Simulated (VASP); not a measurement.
# ZnS: density of states

Wurtzite-2H (ZnS), hexagonal, space group P6₃mc (No. 186); a = 3.739 Å and c = 6.143 Å. Calculated in VASP with the LDA functional (9 × 9 × 5 k-points). The cell was relaxed with LDA. Zero is the top of the valence band.

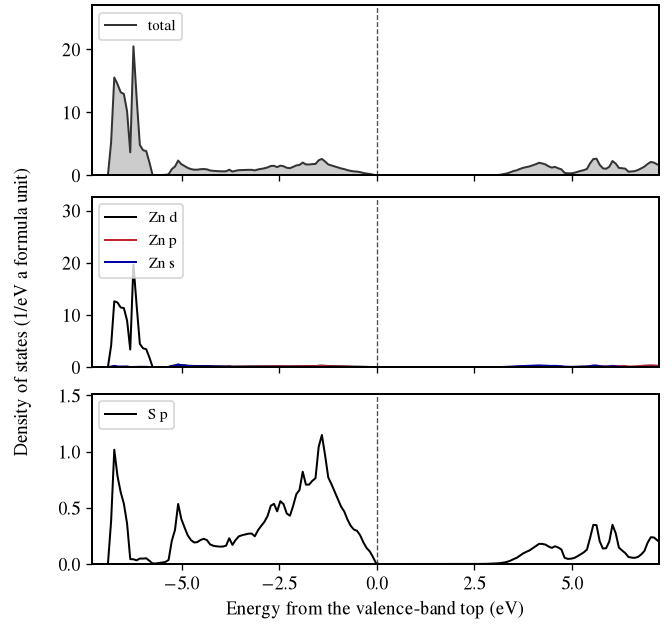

On the mesh of the run the filled and the empty states are 2.22 eV apart. From about −5.4 eV up to zero the filled states follow one another without a break and hold 6 electrons a formula unit; taken together they are mainly S p (about 35 %). Below them, between −6.8 and −5.8 eV, lie states for 10 electrons: mostly Zn d (about 90 %). LDA puts such filled d levels too high, by one to three eV. The run's other 2 electrons a formula unit lie deeper. Gaps from LDA tend to fall short of measured ones. Just above the gap the states are so sparse that the curve seems empty up to about 3.3 eV. The curves by orbital and the shares of the total count only what lies inside spheres round the atoms; the rest lies between them. ZnS usually takes another structure.

Run time: 5.4 s on 4 MPI ranks of Intel Xeon 6975P-C (Granite Rapids), shared host (VASP, SCF and DOS, LDA, ZnS, 4 atoms, k-mesh 9×9×5, cutoff 400 eV).
